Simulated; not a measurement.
# Structure of Rb₃YP₂O₈

Rb₃YP₂O₈, trigonal, space group P3̄m1 (No. 164), with a = 5.692 Å and c = 8.024 Å. This is the relaxed structure, by PBEsol.

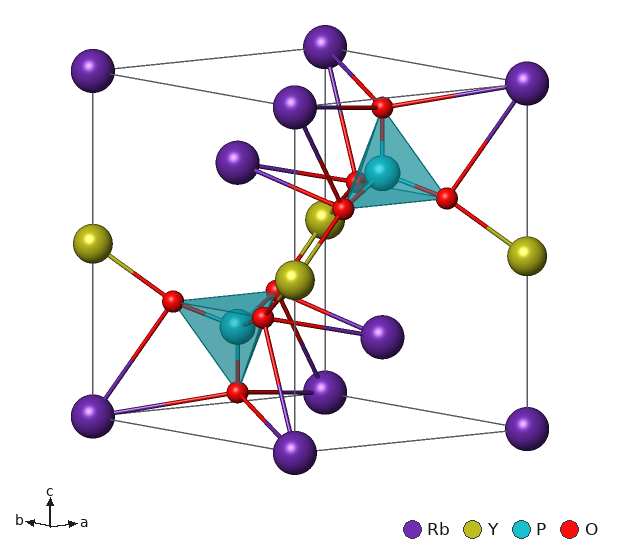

The P atoms sit inside the shaded polyhedra. Thin lines mark the conventional cell.

Of the 3 Rb atoms in the cell, 2 have seven O neighbours, one at 2.69 Å and six at 2.93 Å. The other 1 has twelve O neighbours, 3.28–3.35 Å away. Around each Y lie six O, at the corners of a regular octahedron, 2.23 Å away. Around each P lie four O, at the corners of a tetrahedron, 1.52–1.56 Å away. No two YO₆ octahedra have an atom in common. No two PO₄ tetrahedra have an atom in common. Taken together, the bonds run through the whole crystal in three dimensions.

The conventional cell holds 1 formula unit in 225.1 Å³, which makes a density of 3.95 g/cm³. The run says nothing on whether this crystal structure is the stable one.

Cost of the run (cell relaxation, PBEsol, Rb3YP2O8, 14 atoms, k-mesh 6×6×4, cutoff 420 eV): 29 s of wall time on 4 threads of Arm Neoverse V1, shared host.
